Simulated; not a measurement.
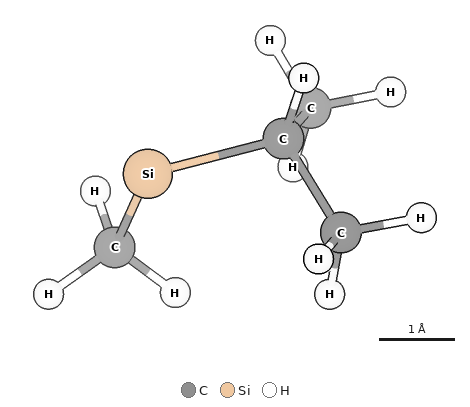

Fig. 1: The input geometry (ball-and-stick view, seen at a tilt). Bond lengths as drawn: C–C 1.52 to 1.54 Å, C–H 1.09 to 1.10 Å and C–Si 1.90 to 1.91 Å.

# Run report: C$_{4}$H$_{10}$Si, molecular dynamics (part 1 of 3)

C$_{4}$H$_{10}$Si, SMILES C[Si]C(C)C, computed with RKS r2SCAN/def2-SVP.

The geometry comes from this level: PBE0-D4/def2-TZVP.

The program's output
```
Functional definition: r2SCAN
  name "r2SCAN"
  cite "Furness, Kaplan, Ning, Perdew & Sun, J. Phys. Chem. Lett. 11, 8208 (2020) doi:10.1021/acs.jpclett.0c02405"
  cite "Furness, Kaplan, Ning, Perdew & Sun, J. Phys. Chem. Lett. 11, 9248 (2020) doi:10.1021/acs.jpclett.0c03077"
  parent r2scan
  parameter k0 = 0.174
  parameter k1 = 0.065
  parameter a1 = 4.9479
  exchange = r2scan_x(k0 = k0, k1 = k1, a1 = a1)
  correlation = r2scan_c
1408 factors; their error is unknown
mean field evaluation 1: about -12163.4590 eV, gradient 7.6e1 eV
mean field evaluation 2: about -12128.5036 eV, gradient 1.3e2 eV
mean field evaluation 4: about -12178.0223 eV, gradient 9.9e0 eV
mean field evaluation 8: about -12178.2028 eV, gradient 3.2e-1 eV
mean field evaluation 16: about -12178.2030 eV, gradient 5.3e-5 eV
mean field -12178.20299300 eV, -447.5407053104 hartree, gradient 5.3e-5 eV, S^2 0.000000; 0 other end points of the search recorded, 0 dependent functions left out
the calculation of the forces begins
reference -12178.20300389 eV, -447.5407057106 hartree; 24, 24 occupied and 100, 100 virtual orbitals, 1408 factors
md step     0: t =     0.00 fs  T =   300.0 K  F+E_penalty+E_count = -12178.20299300 eV  E_kin = 0.504114 eV  conserved = -12177.69887901 eV  (28 SCF iters)
these checks for a lower state are left out or cut short: starts, cluster_reference, orbital_swaps, neighbouring_geometries, increment
1408 factors; their error is unknown
mean field -12178.16097244 eV, -447.5391610831 hartree, gradient 1.7e-5 eV, S^2 0.000000; 0 other end points of the search recorded, 0 dependent functions left out
the calculation of the forces begins
reference -12178.16098331 eV, -447.5391614827 hartree; 24, 24 occupied and 100, 100 virtual orbitals, 1408 factors
md step     1: t =     1.00 fs  T =   276.3 K  F+E_penalty+E_count = -12178.16097244 eV  E_kin = 0.464219 eV  conserved = -12177.69675319 eV  (30 SCF iters)
[... from here on the SCF iterations and repeated set-up lines of each step are left out, up to the last step ...]
md step     2: t =     2.00 fs  T =   231.8 K  F+E_penalty+E_count = -12178.08327552 eV  E_kin = 0.389523 eV  conserved = -12177.69375236 eV  (30 SCF iters)
md step     3: t =     3.00 fs  T =   190.3 K  F+E_penalty+E_count = -12178.01344720 eV  E_kin = 0.319740 eV  conserved = -12177.69370676 eV  (30 SCF iters)
md step     4: t =     4.00 fs  T =   155.0 K  F+E_penalty+E_count = -12177.95516543 eV  E_kin = 0.260481 eV  conserved = -12177.69468413 eV  (30 SCF iters)
md step     5: t =     5.00 fs  T =   120.2 K  F+E_penalty+E_count = -12177.89569810 eV  E_kin = 0.201908 eV  conserved = -12177.69378981 eV  (30 SCF iters)
md step     6: t =     6.00 fs  T =    92.0 K  F+E_penalty+E_count = -12177.84664156 eV  E_kin = 0.154623 eV  conserved = -12177.69201853 eV  (30 SCF iters)
md step     7: t =     7.00 fs  T =    84.9 K  F+E_penalty+E_count = -12177.83378883 eV  E_kin = 0.142655 eV  conserved = -12177.69113352 eV  (30 SCF iters)
md step     8: t =     8.00 fs  T =   106.5 K  F+E_penalty+E_count = -12177.87077982 eV  E_kin = 0.178943 eV  conserved = -12177.69183664 eV  (30 SCF iters)
md step     9: t =     9.00 fs  T =   150.0 K  F+E_penalty+E_count = -12177.94628714 eV  E_kin = 0.252132 eV  conserved = -12177.69415553 eV  (30 SCF iters)
md step    10: t =    10.00 fs  T =   194.9 K  F+E_penalty+E_count = -12178.02439050 eV  E_kin = 0.327549 eV  conserved = -12177.69684123 eV  (30 SCF iters)
md step    11: t =    11.00 fs  T =   219.2 K  F+E_penalty+E_count = -12178.06559083 eV  E_kin = 0.368271 eV  conserved = -12177.69731981 eV  (30 SCF iters)
md step    12: t =    12.00 fs  T =   219.2 K  F+E_penalty+E_count = -12178.06359960 eV  E_kin = 0.368384 eV  conserved = -12177.69521576 eV  (29 SCF iters)
md step    13: t =    13.00 fs  T =   210.2 K  F+E_penalty+E_count = -12178.04756563 eV  E_kin = 0.353255 eV  conserved = -12177.69431039 eV  (30 SCF iters)
md step    14: t =    14.00 fs  T =   199.4 K  F+E_penalty+E_count = -12178.03085790 eV  E_kin = 0.335131 eV  conserved = -12177.69572735 eV  (30 SCF iters)
md step    15: t =    15.00 fs  T =   178.5 K  F+E_penalty+E_count = -12177.99585413 eV  E_kin = 0.299964 eV  conserved = -12177.69589007 eV  (30 SCF iters)
md step    16: t =    16.00 fs  T =   146.6 K  F+E_penalty+E_count = -12177.94021804 eV  E_kin = 0.246286 eV  conserved = -12177.69393234 eV  (30 SCF iters)
md step    17: t =    17.00 fs  T =   119.0 K  F+E_penalty+E_count = -12177.89194777 eV  E_kin = 0.200010 eV  conserved = -12177.69193744 eV  (30 SCF iters)
md step    18: t =    18.00 fs  T =   113.1 K  F+E_penalty+E_count = -12177.88133782 eV  E_kin = 0.189973 eV  conserved = -12177.69136445 eV  (29 SCF iters)
md step    19: t =    19.00 fs  T =   133.7 K  F+E_penalty+E_count = -12177.91727133 eV  E_kin = 0.224675 eV  conserved = -12177.69259621 eV  (30 SCF iters)
md step    20: t =    20.00 fs  T =   169.6 K  F+E_penalty+E_count = -12177.98023311 eV  E_kin = 0.285032 eV  conserved = -12177.69520114 eV  (30 SCF iters)
md step    21: t =    21.00 fs  T =   198.6 K  F+E_penalty+E_count = -12178.03095487 eV  E_kin = 0.333744 eV  conserved = -12177.69721044 eV  (30 SCF iters)
md step    22: t =    22.00 fs  T =   205.5 K  F+E_penalty+E_count = -12178.04154244 eV  E_kin = 0.345271 eV  conserved = -12177.69627100 eV  (30 SCF iters)
md step    23: t =    23.00 fs  T =   198.2 K  F+E_penalty+E_count = -12178.02694571 eV  E_kin = 0.333033 eV  conserved = -12177.69391224 eV  (30 SCF iters)
md step    24: t =    24.00 fs  T =   193.6 K  F+E_penalty+E_count = -12178.01989330 eV  E_kin = 0.325380 eV  conserved = -12177.69451367 eV  (30 SCF iters)
md step    25: t =    25.00 fs  T =   188.1 K  F+E_penalty+E_count = -12178.01281442 eV  E_kin = 0.316147 eV  conserved = -12177.69666706 eV  (30 SCF iters)
md step    26: t =    26.00 fs  T =   166.4 K  F+E_penalty+E_count = -12177.97586496 eV  E_kin = 0.279691 eV  conserved = -12177.69617429 eV  (30 SCF iters)
md step    27: t =    27.00 fs  T =   131.4 K  F+E_penalty+E_count = -12177.91442842 eV  E_kin = 0.220862 eV  conserved = -12177.69356613 eV  (30 SCF iters)
md step    28: t =    28.00 fs  T =   103.9 K  F+E_penalty+E_count = -12177.86607120 eV  E_kin = 0.174581 eV  conserved = -12177.69148996 eV  (30 SCF iters)
md step    29: t =    29.00 fs  T =   101.7 K  F+E_penalty+E_count = -12177.86231068 eV  E_kin = 0.170938 eV  conserved = -12177.69137221 eV  (30 SCF iters)
these checks for a lower state are left out or cut short: starts, cluster_reference, orbital_swaps, neighbouring_geometries, increment
1408 factors; their error is unknown
mean field -12177.90471630 eV, -447.5297438437 hartree, gradient 1.9e-5 eV, S^2 0.000000; 0 other end points of the search recorded, 0 dependent functions left out
the calculation of the forces begins
reference -12177.90472718 eV, -447.5297442437 hartree; 24, 24 occupied and 100, 100 virtual orbitals, 1408 factors
1408 factors; their error is unknown
mean field evaluation 256: about -12177.9849 eV, gradient 1.6e-1 eV
mean field -12177.90471630 eV, -447.5297438437 hartree, gradient 2.5e-5 eV, S^2 0.000000; 1 other end points of the search recorded, 0 dependent functions left out
the calculation of the forces begins
reference -12177.90472718 eV, -447.5297442437 hartree; 24, 24 occupied and 100, 100 virtual orbitals, 1408 factors
md step    30: t =    30.00 fs  T =   125.8 K  F+E_penalty+E_count = -12177.90471630 eV  E_kin = 0.211383 eV  conserved = -12177.69333339 eV  (32 SCF iters)
```

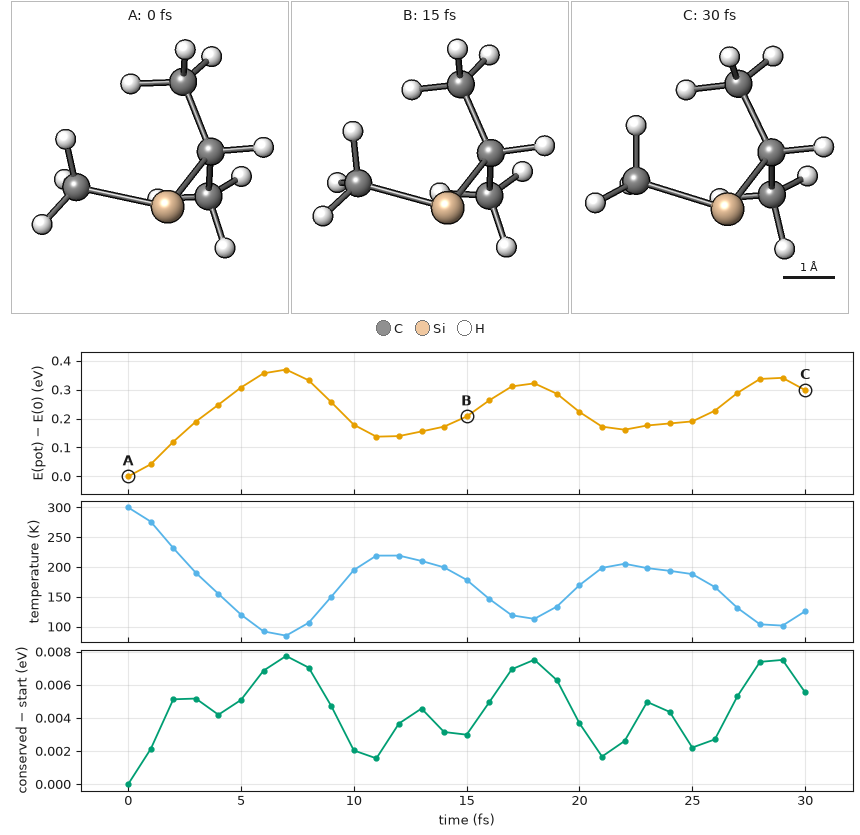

Fig. 2: Frames of the molecular dynamics (ball-and-stick, seen at a tilt) above the curves, on which the letters mark them. The trajectory kept here has 31 frames over 30 fs. The temperature starts at 300 K, ranges from 85 to 300 K and averages 155 K over the second half. The potential energy ends 0.298 eV above its first value. The conserved quantity stays within 0.0077 eV. After an unweighted best fit of the last frame on the first, the root-mean-square displacement is 0.22 Å, and H8 has moved furthest (0.43 Å).

```
Total energy: -12177.90472718 eV, -447.5297442437 hartree
Atom 0 at    -1.903746    -0.914964     0.054322 Å, force     0.250876     0.719659     0.881603 eV/Å
Atom 1 at    -0.436967    -1.238775     1.277166 Å, force    -0.213408     0.094801    -0.227534 eV/Å
Atom 2 at     0.746883     0.180200     0.626455 Å, force    -0.442126    -0.605017    -0.076924 eV/Å
Atom 3 at     1.567241    -0.469928    -0.494818 Å, force     0.449730    -0.818938    -0.459079 eV/Å
Atom 4 at     0.069630     1.455882     0.085059 Å, force    -0.245206    -1.109684    -0.420284 eV/Å
Atom 5 at    -2.230454     0.136192     0.274721 Å, force     0.058396    -0.421687    -0.127036 eV/Å
Atom 6 at    -1.447755    -0.857766    -0.945067 Å, force    -0.331227    -0.207667    -0.343175 eV/Å
Atom 7 at    -2.804161    -1.547703     0.132076 Å, force     0.330725    -0.157691    -0.238736 eV/Å
Atom 8 at     1.423165     0.396457     1.474369 Å, force    -0.040162     0.242857    -0.037180 eV/Å
Atom 9 at     2.482815     0.101979    -0.776297 Å, force    -0.602327     0.159599    -0.175891 eV/Å
Atom 10 at     0.893821    -0.656838    -1.346400 Å, force     0.202662     0.561432    -0.449051 eV/Å
Atom 11 at     1.981363    -1.498259    -0.375670 Å, force    -0.172270     0.147604     0.842358 eV/Å
Atom 12 at     0.863537     2.184518    -0.086218 Å, force    -0.095021     0.551388    -0.385133 eV/Å
Atom 13 at    -0.553262     1.239632    -0.846217 Å, force     1.024648     0.341209     0.770533 eV/Å
Atom 14 at    -0.650965     1.833067     0.805376 Å, force    -0.175292     0.502135     0.445529 eV/Å
Dipole moment:     0.008020     0.220118    -0.205634 e Å
```

Trajectory as extended XYZ (Å, eV, eV/Å), 31 frames, from step=0 to step=30
```
15
Properties=species:S:1:pos:R:3:forces:R:3 step=0 time_fs=0.0 energy=-12178.20299 temperature=300.0
C    -1.8640   -1.0169    0.0194    0.1859  -0.0446   0.1137
Si   -0.4412   -1.1829    1.2630   -0.0278  -0.2188   0.2579
C     0.7305    0.1884    0.6229   -0.1105   0.0137  -0.1195
C     1.4883   -0.5283   -0.5041   -0.0722   0.0404   0.1392
C     0.1377    1.5066    0.1522    0.0581  -0.1028   0.0561
H    -2.4803   -0.1794    0.3824   -0.1643   0.2151   0.0806
H    -1.5643   -0.7630   -1.0017    0.0618   0.0948  -0.3153
H    -2.5058   -1.8993   -0.0004   -0.2162  -0.2471  -0.0155
H     1.4485    0.3861    1.4277    0.2222   0.0611   0.2353
H     2.3580    0.0559   -0.8215    0.2593   0.1607  -0.1004
H     0.8520   -0.6719   -1.3823   -0.1726  -0.0459  -0.2685
H     1.8641   -1.5149   -0.2032    0.1238  -0.2665   0.0625
H     0.9175    2.1846   -0.2134    0.2103   0.2024  -0.1037
H    -0.5706    1.3582   -0.6671   -0.2047  -0.0261  -0.2454
H    -0.3921    2.0260    0.9556   -0.1533   0.1635   0.2229
15
Properties=species:S:1:pos:R:3:forces:R:3 step=1 time_fs=1.0 energy=-12178.16097 temperature=276.3
C    -1.8620   -1.0105    0.0185    0.3775  -0.0455   0.0463
Si   -0.4412   -1.1843    1.2630    0.0052  -0.1741   0.2271
C     0.7259    0.1907    0.6273    0.0917  -0.2883  -0.2080
C     1.4877   -0.5217   -0.5069   -0.1434  -0.3561   0.2765
C     0.1370    1.5011    0.1450    0.5040   0.3937   1.2065
H    -2.4709   -0.1759    0.3874   -0.2238   0.3633   0.0956
H    -1.5618   -0.7649   -1.0107   -0.0517   0.0051  -0.1246
H    -2.5024   -1.8892    0.0373   -0.3011  -0.3561  -0.1518
H     1.4538    0.3706    1.4300    0.1497   0.1453   0.1803
H     2.3720    0.0448   -0.7936    0.3074   0.3658  -0.2959
H     0.8597   -0.7005   -1.3867   -0.1237   0.1882  -0.2614
H     1.8743   -1.5108   -0.2246    0.0622  -0.2752   0.2323
H     0.9341    2.1811   -0.2038   -0.1131   0.0840  -0.0686
H    -0.5664    1.3420   -0.6423   -0.6982  -0.1108  -1.0415
H    -0.4175    2.0084    0.9592    0.1573   0.0606  -0.1126
15
Properties=species:S:1:pos:R:3:forces:R:3 step=2 time_fs=2.0 energy=-12178.08328 temperature=231.8
C    -1.8596   -1.0042    0.0176    0.3798  -0.0985  -0.0051
Si   -0.4413   -1.1857    1.2631    0.0354  -0.1317   0.1972
C     0.7213    0.1927    0.6316    0.3502  -0.5547  -0.2297
C     1.4869   -0.5154   -0.5095   -0.0780  -0.7218   0.2917
C     0.1367    1.4958    0.1388    0.7143   0.7887   1.9638
H    -2.4636   -0.1690    0.3933   -0.2046   0.3971   0.0637
H    -1.5599   -0.7668   -1.0208   -0.1684  -0.0826   0.0929
H    -2.5018   -1.8825    0.0735   -0.2727  -0.3030  -0.2832
H     1.4606    0.3566    1.4340    0.0191   0.2107   0.0629
H     2.3890    0.0373   -0.7686    0.2004   0.4470  -0.4217
H     0.8661   -0.7273   -1.3936   -0.0215   0.4241  -0.1655
H     1.8850   -1.5094   -0.2438   -0.0314  -0.1962   0.3627
H     0.9497    2.1784   -0.1948   -0.4223  -0.0342  -0.0488
H    -0.5688    1.3247   -0.6275   -0.9249  -0.1446  -1.4944
H    -0.4415    1.9915    0.9616    0.4246  -0.0004  -0.3865
15
Properties=species:S:1:pos:R:3:forces:R:3 step=3 time_fs=3.0 energy=-12178.01345 temperature=190.3
C    -1.8569   -0.9979    0.0168    0.1908  -0.1898   0.0386
Si   -0.4413   -1.1872    1.2633    0.0602  -0.0939   0.1692
C     0.7171    0.1944    0.6356    0.6199  -0.7796  -0.2296
C     1.4860   -0.5097   -0.5119    0.1482  -1.0119   0.2391
C     0.1370    1.4912    0.1342    0.4447   0.9263   2.0459
H    -2.4583   -0.1583    0.3998   -0.1088   0.3102  -0.0154
H    -1.5596   -0.7694   -1.0301   -0.2607  -0.1471   0.2631
H    -2.5039   -1.8787    0.1071   -0.1519  -0.1158  -0.4137
H     1.4675    0.3445    1.4386   -0.1280   0.2621  -0.0719
H     2.4079    0.0340   -0.7476   -0.0557   0.4077  -0.4812
H     0.8723   -0.7500   -1.4021    0.0894   0.6389  -0.0296
H     1.8955   -1.5098   -0.2596   -0.1393  -0.0587   0.4509
H     0.9613    2.1754   -0.1862   -0.6354  -0.0986  -0.0626
H    -0.5801    1.3061   -0.6269   -0.6621  -0.0605  -1.3719
H    -0.4614    1.9745    0.9604    0.5888   0.0107  -0.5309
15
Properties=species:S:1:pos:R:3:forces:R:3 step=4 time_fs=4.0 energy=-12177.95516 temperature=155.0
C    -1.8541   -0.9918    0.0160   -0.1124  -0.2852   0.1980
Si   -0.4413   -1.1888    1.2635    0.0782  -0.0624   0.1431
C     0.7133    0.1954    0.6395    0.8508  -0.9558  -0.2542
C     1.4853   -0.5048   -0.5140    0.4740  -1.2068   0.1906
C     0.1376    1.4874    0.1313   -0.1995   0.7860   1.5746
H    -2.4541   -0.1446    0.4062    0.0308   0.1433  -0.1216
H    -1.5618   -0.7735   -1.0368   -0.3109  -0.1772   0.3392
H    -2.5074   -1.8759    0.1366    0.0018   0.1216  -0.5364
H     1.4732    0.3350    1.4425   -0.2473   0.3036  -0.1790
H     2.4263    0.0346   -0.7312   -0.3794   0.2983  -0.4964
H     0.8794   -0.7666   -1.4108    0.1668   0.8068   0.0918
H     1.9046   -1.5108   -0.2710   -0.2381   0.0899   0.5005
H     0.9667    2.1714   -0.1783   -0.7094  -0.0840  -0.1115
H    -0.5977    1.2869   -0.6395   -0.0291   0.1261  -0.8137
H    -0.4757    1.9577    0.9541    0.6235   0.0959  -0.5250
```

Cost: the run behind this (15 atoms in its input) took 73 s on 4 threads of Arm Neoverse V1. Launch command: `dft run in.yaml --threads 4 --pin off --events-out ev --progress --plain --max-ram 10444MiB`. The host was shared, and the program was a development build.
